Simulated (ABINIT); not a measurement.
**Run report: Ti$_{3}$In, positron calculation (part 1 of 2)**

System: Ti$_{3}$In (Pm-3m, 4 atoms in the cell).
Method: Kohn-Sham DFT of a periodic cell, LDA, JTH PAW LDA v2.0 sp, no spin polarisation (ABINIT 10.8.3).

The structure derives from a Materials Project entry. The geometry was changed: volume scaled by 1.04.

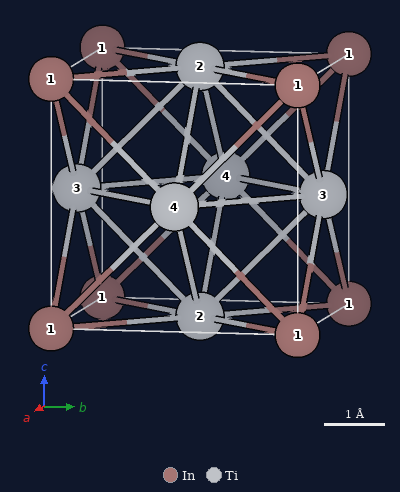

*The input geometry (ball-and-stick view of the cell of the calculation, seen slightly off an axis; atoms are numbered from 1 in the order of the input). An atom can appear more than once, as a periodic image.*

Near neighbours in the periodic cell (some may lie outside the picture): In has 12 Ti at 2.98 Å; Ti has 4 In at 2.98 Å and 8 Ti at 2.98 Å.

**Input**
```
# Datasets
ndtset 2

# Pseudopotentials
pp_dirpath "./"
pseudos "In.LDA_PW-JTH_sp.xml, Ti.LDA_PW-JTH.xml"

# Structure
acell 4.2109217494 4.2109217494 4.2109217494 Angstrom
rprim
     1.0000000000     0.0000000000     0.0000000000
     0.0000000000     1.0000000000     0.0000000000
     0.0000000000     0.0000000000     1.0000000000
ntypat 2
znucl 49 22
natom 4
typat 1 2 2 2
chkprim 0
chksymtnons 0
tolsym 1.0e-6
xred
            0.0            0.0            0.0
            1/2            1/2            0.0
            1/2            0.0            1/2
            0.0            1/2            1/2

# Plane-wave basis
ecut 15.0
pawecutdg 30.0

# Exchange and correlation
ixc 7

# SCF cycle
nstep 80

# Output
iomode 3
prteig 0
prtebands 0
prtwf 0

# Dataset 1: electrons
kptopt1 1
ngkpt1 5 5 5
nshiftk1 1
shiftk1 0.0 0.0 0.0
nband1 24
occopt1 3
tsmear1 0.136 eV
tolvrs1 1.0e-10
prtden1 1

# Dataset 2: positron in the electrons' density
positron2 1
ixcpositron2 11
getden2 1
kptopt2 0
nkpt2 1
kpt2 0.0 0.0 0.0
nband2 1
occopt2 2
occ2 1.0
posocc2 1.0
toldfe2 1.0e-7
nline2 10
nnsclo2 2
optforces2 0
optstress2 0
prtden2 0
```

Run on 1 thread of AMD EPYC (Zen 5), 16 GiB of memory available, shared host.

Launch command:
```bash
abinit run.abi > log 2>&1
```

**What the program printed**
```
.Version 10.8.3 of ABINIT
 DATASET    1 : space group Pm -3 m (#221); Bravais cP (primitive cubic)
================================================================================
 Values of the parameters that define the memory need for DATASET  1.
     intxc =       0    ionmov =       0      iscf =      17    lmnmax =      18
     lnmax =       6     mgfft =      30  mpssoang =       3    mqgrid =    3001
     natom =       4  nloc_mem =       2    nspden =       1   nspinor =       1
    nsppol =       1      nsym =      48    n1xccc =       1    ntypat =       2
    occopt =       3   xclevel =       1
       mpw =        1412          nfft =       27000          nkpt =          10
 PAW method is used; the additional fine FFT grid is defined by:
   mgfftf=        40    nfftf =     64000
================================================================================
================================================================================

 DATASET    2 : space group Pm -3 m (#221); Bravais cP (primitive cubic)
================================================================================
 Values of the parameters that define the memory need for DATASET  2.
     intxc =       0    ionmov =       0      iscf =      17    lmnmax =      18
     lnmax =       6     mgfft =      30  mpssoang =       3    mqgrid =    3001
     natom =       4  nloc_mem =       2    nspden =       1   nspinor =       1
    nsppol =       1      nsym =      48    n1xccc =       1    ntypat =       2
    occopt =       2   xclevel =       1
       mpw =         683          nfft =       27000          nkpt =           1
 PAW method is used; the additional fine FFT grid is defined by:
   mgfftf=        40    nfftf =     64000
================================================================================
================================================================================

--------------------------------------------------------------------------------
------------- Echo of variables that govern the present computation ------------
--------------------------------------------------------------------------------
 -outvars: echo values of preprocessed input variables --------
            acell      7.9574888440E+00  7.9574888440E+00  7.9574888440E+00 Bohr
              amu      1.14820000E+02  4.78800000E+01
          chkprim           0
      chksymtnons           0
             ecut      1.50000000E+01 Hartree
           getden1          0
           getden2          1
              ixc           7
      ixcpositron1          1
      ixcpositron2         11
           jdtset        1    2
           kptopt1          1
           kptopt2          0
         kptrlatt        5    0    0      0    5    0      0    0    5
          kptrlen1     3.97874442E+01
          kptrlen2     3.00000000E+01
            natom           4
            nband1         24
            nband2          1
           ndtset           2
            ngfft          30      30      30
          ngfftdg          40      40      40
             nkpt1         10
             nkpt2          1
            nline1          4
            nline2         10
           nnsclo1          0
           nnsclo2          2
            nstep          80
             nsym          48
           ntypat           2
           occopt1          3
           occopt2          2
        optforces1          2
        optforces2          0
        optstress1          1
        optstress2          0
        pawecutdg      3.00000000E+01 Hartree
         positron1          0
         positron2          1
           prtden1          1
           prtden2          0
        prtebands           0
           prteig           0
            prtwf           0
           shiftk1     0.00000000E+00  0.00000000E+00  0.00000000E+00
           shiftk2     5.00000000E-01  5.00000000E-01  5.00000000E-01
          spgroup         221
           toldfe1     0.00000000E+00 Hartree
           toldfe2     1.00000000E-07 Hartree
           tolsym      1.00000000E-06
           tolvrs1     1.00000000E-10
           tolvrs2     0.00000000E+00
           tsmear1     4.99790782E-03 Hartree
           tsmear2     1.00000000E-02 Hartree
            typat      1  2  2  2
           useylm           1
           xangst      0.0000000000E+00  0.0000000000E+00  0.0000000000E+00
                       2.1054608747E+00  2.1054608747E+00  0.0000000000E+00
                       2.1054608747E+00  0.0000000000E+00  2.1054608747E+00
                       0.0000000000E+00  2.1054608747E+00  2.1054608747E+00
            xcart      0.0000000000E+00  0.0000000000E+00  0.0000000000E+00
                       3.9787444220E+00  3.9787444220E+00  0.0000000000E+00
                       3.9787444220E+00  0.0000000000E+00  3.9787444220E+00
                       0.0000000000E+00  3.9787444220E+00  3.9787444220E+00
             xred      0.0000000000E+00  0.0000000000E+00  0.0000000000E+00
                       5.0000000000E-01  5.0000000000E-01  0.0000000000E+00
                       5.0000000000E-01  0.0000000000E+00  5.0000000000E-01
                       0.0000000000E+00  5.0000000000E-01  5.0000000000E-01
            znucl       49.00000   22.00000

================================================================================

 chkinp: Checking input parameters for consistency, jdtset=   1.

 chkinp: Checking input parameters for consistency, jdtset=   2.

================================================================================
== DATASET  1 ==================================================================

--- !DatasetInfo
iteration_state: {dtset: 1, }
dimensions: {natom: 4, nkpt: 10, mband: 24, nsppol: 1, nspinor: 1, nspden: 1, mpw: 1412, }
cutoff_energies: {ecut:  15.0, pawecutdg:  30.0, }
electrons: {nelect:   3.90000000E+01, charge:   0.00000000E+00, occopt:   3.00000000E+00, tsmear:   4.99790782E-03, }
meta: {optdriver: 0, ionmov: 0, optcell: 0, iscf: 17, paral_kgb: 0, }
...

 Exchange-correlation functional for the present dataset will be:
  LDA: Perdew-Wang 92 LSD fit to Ceperley-Alder data - ixc=7
  J.P.Perdew and Y.Wang, PRB 45, 13244 (1992)

 Real(R)+Recip(G) space primitive vectors, cartesian coordinates (Bohr,Bohr^-1):
 R(1)=  7.9574888  0.0000000  0.0000000  G(1)=  0.1256678  0.0000000  0.0000000
 R(2)=  0.0000000  7.9574888  0.0000000  G(2)=  0.0000000  0.1256678  0.0000000
 R(3)=  0.0000000  0.0000000  7.9574888  G(3)=  0.0000000  0.0000000  0.1256678
 Unit cell volume ucvol=  5.0388115E+02 bohr^3
 Angles (23,13,12)=  9.00000000E+01  9.00000000E+01  9.00000000E+01 degrees

 Coarse grid specifications (used for wave-functions):

 getcut: wavevector=  0.0000  0.0000  0.0000  ngfft=  30  30  30
         ecut(hartree)=     15.000   => boxcut(ratio)=   2.16239

 Fine grid specifications (used for densities):

 getcut: wavevector=  0.0000  0.0000  0.0000  ngfft=  40  40  40
         ecut(hartree)=     30.000   => boxcut(ratio)=   2.03872

--- Pseudopotential description ------------------------------------------------
- pspini: atom type   1  psp file is ./In.LDA_PW-JTH_sp.xml
 Pseudopotential format is: paw10
 basis_size (lnmax)=  5 (lmn_size= 13), orbitals=   0   0   1   1   2
 Spheres core radius: rc_sph= 2.90115454
 Shapefunction is SIN type: shapef(r)=[sin(pi*r/rshp)/(pi*r/rshp)]**2
 Radius for shape functions =  2.20905649
 Compensation charge density is not taken into account in XC energy/potential

- pspini: atom type   2  psp file is ./Ti.LDA_PW-JTH.xml
 Pseudopotential format is: paw10
 basis_size (lnmax)=  6 (lmn_size= 18), orbitals=   0   0   1   1   2   2
 Spheres core radius: rc_sph= 2.30802695
 Shapefunction is BESSEL type: shapef(r,l)=aa(1,l)*jl(q(1,l)*r)+aa(2,l)*jl(q(2,l)*r)
 Radius for shape functions =  2.01037111
 Compensation charge density is not taken into account in XC energy/potential

   3.96442719E+03                                ecore*ucvol(ha*bohr**3)
--------------------------------------------------------------------------------

================================================================================

--- !BeginCycle
iteration_state: {dtset: 1, }
solver: {iscf: 17, nstep: 80, nline: 4, wfoptalg: 10, }
tolerances: {tolvrs: 1.00E-10, }
...

     iter   Etot(hartree)      deltaE(h)  residm     nres2
 ETOT  1  -176.61772736920    -1.766E+02 2.177E+00 1.019E+01
 ETOT  2  -178.32676678677    -1.709E+00 2.050E-02 6.583E-01
 ETOT  3  -178.33577600043    -9.009E-03 1.693E-02 8.669E-02
 ETOT  4  -178.33798519090    -2.209E-03 5.874E-03 1.662E-02
 ETOT  5  -178.33849725313    -5.121E-04 1.085E-03 1.055E-02
 ETOT  6  -178.33855101448    -5.376E-05 9.419E-04 1.145E-04
 ETOT  7  -178.33857463276    -2.362E-05 3.507E-04 6.181E-05
 ETOT  8  -178.33857873340    -4.101E-06 4.836E-04 1.856E-05
 ETOT  9  -178.33857955141    -8.180E-07 3.612E-04 1.945E-07
 ETOT 10  -178.33857976380    -2.124E-07 3.447E-04 2.747E-07
 ETOT 11  -178.33857981838    -5.458E-08 3.399E-04 6.395E-08
 ETOT 12  -178.33857983627    -1.788E-08 1.201E-04 8.364E-09
 ETOT 13  -178.33857984378    -7.511E-09 1.162E-04 1.329E-09
 ETOT 14  -178.33857984772    -3.946E-09 7.766E-05 2.607E-10
 ETOT 15  -178.33857985017    -2.446E-09 6.947E-05 1.775E-12

 At SCF step   15       nres2   =  1.78E-12 < tolvrs=  1.00E-10 =>converged.

 Cartesian components of stress tensor (hartree/bohr^3)
  sigma(1 1)=  3.32430049E-04  sigma(3 2)=  0.00000000E+00
  sigma(2 2)=  3.32430049E-04  sigma(3 1)=  0.00000000E+00
  sigma(3 3)=  3.32430049E-04  sigma(2 1)=  0.00000000E+00

--- !ResultsGS
iteration_state: {dtset: 1, }
comment   : Summary of ground state results
lattice_vectors:
- [  7.9574888,   0.0000000,   0.0000000, ]
- [  0.0000000,   7.9574888,   0.0000000, ]
- [  0.0000000,   0.0000000,   7.9574888, ]
lattice_lengths: [   7.95749,    7.95749,    7.95749, ]
lattice_angles: [ 90.000,  90.000,  90.000, ] # degrees, (23, 13, 12)
lattice_volume:   5.0388115E+02
convergence: {deltae: -2.446E-09, res2:  1.775E-12, residm:  6.947E-05, diffor: null, }
etotal    :  -1.78338580E+02
entropy   :   0.00000000E+00
fermie    :   2.00801296E-01
cartesian_stress_tensor: # hartree/bohr^3
- [  3.32430049E-04,   0.00000000E+00,   0.00000000E+00, ]
- [  0.00000000E+00,   3.32430049E-04,   0.00000000E+00, ]
- [  0.00000000E+00,   0.00000000E+00,   3.32430049E-04, ]
pressure_GPa:  -9.7804E+00
xred      :
- [  0.0000E+00,   0.0000E+00,   0.0000E+00, In]
- [  5.0000E-01,   5.0000E-01,   0.0000E+00, Ti]
- [  5.0000E-01,   0.0000E+00,   5.0000E-01, Ti]
- [  0.0000E+00,   5.0000E-01,   5.0000E-01, Ti]
cartesian_forces: # hartree/bohr
- [ -0.00000000E+00,  -0.00000000E+00,  -0.00000000E+00, ]
- [ -0.00000000E+00,  -0.00000000E+00,  -0.00000000E+00, ]
- [ -0.00000000E+00,  -0.00000000E+00,  -0.00000000E+00, ]
- [ -0.00000000E+00,  -0.00000000E+00,  -0.00000000E+00, ]
force_length_stats: {min:   0.00000000E+00, max:   0.00000000E+00, mean:   0.00000000E+00, }
...

 Integrated electronic density in atomic spheres:
 ------------------------------------------------
 Atom  Sphere_radius  Integrated_density
    1        2.90115          2.59505821
    2        2.30803         10.14884481
    3        2.30803         10.14884481
    4        2.30803         10.14884481

================================================================================

 ----iterations are completed or convergence reached----
```
